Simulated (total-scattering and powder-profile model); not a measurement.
# G(r) of Fe₃Ge with X-rays and with neutrons

Fe₃Ge in the cubic space group Fm3̄m; a = 5.751 Å (computed by DFT). Both functions were computed from this structure, cut at Q = 30 Å⁻¹.

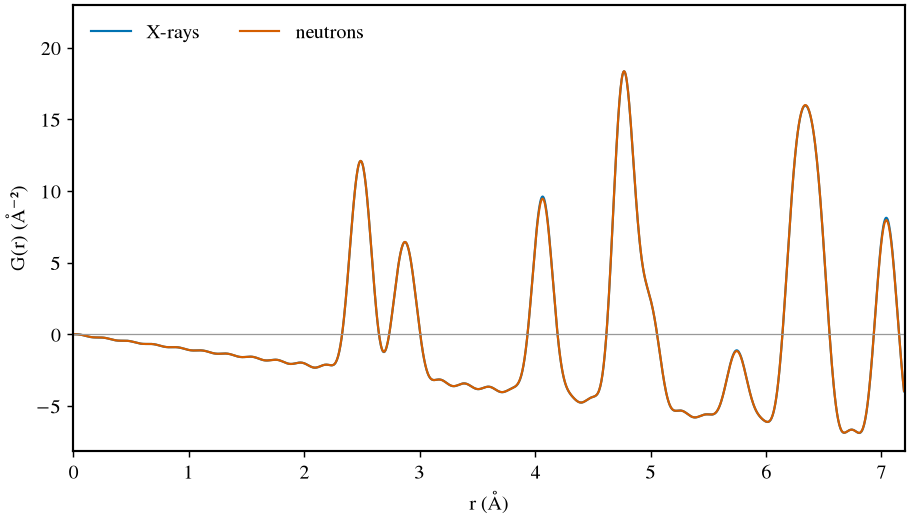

Every pair of atoms contributes at the same distance to both curves, but not with the same weight, since it counts by the product of what both atoms scatter. Ge–Ge pairs, nearest at 4.07 Å, have a weight of 1.35 with X-rays and 0.80 with neutrons (1 would be a pair of average scatterers). X-rays weigh atoms by their electrons (Ge 32 and Fe 26), neutrons by nuclear scattering lengths (Ge 8.2 fm and Fe 9.4 fm). The structure is taken as given: this run doesn't tell whether it is the form that the compound takes at room conditions.
